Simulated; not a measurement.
# Counting the atoms in a cell of ZnGa₂Te₄

ZnGa₂Te₄ (space group I4̄, No. 82), with a = 5.929 Å and c = 11.771 Å. Cell and atoms were relaxed with PBEsol.

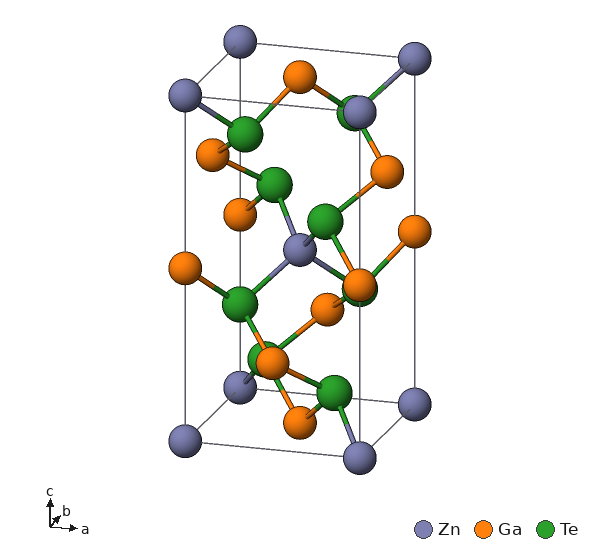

The picture shows more atoms than one cell owns: a corner is shared by eight cells, an edge by four and a face by two. That gives:

| element | place | drawn | share of each | atoms |
| --- | --- | --- | --- | --- |
| Zn | at a corner | 8 | 1/8 | 1 |
| Zn | inside | 1 | 1 | 1 |
| Ga | on an edge | 4 | 1/4 | 1 |
| Ga | on a face | 6 | 1/2 | 3 |
| Te | inside | 8 | 1 | 8 |

So the cell holds 2 Zn, 4 Ga and 8 Te, which is two formula units of ZnGa₂Te₄.

Its volume is 413.81 Å³ and the atoms in it weigh 1430.45 u, so the density is 1430.45 × 1.6605 / 413.81 = 5.74 g/cm³.

The run says nothing on whether this crystal structure is the stable one.

Cost of the run (cell relaxation, PBEsol, ZnGa2Te4, 7 atoms, k-mesh 6×6×6, cutoff 420 eV): 5.8 min of wall time on 1 thread of Intel Xeon Platinum 8375C at 2.90GHz (Ice Lake), shared host.
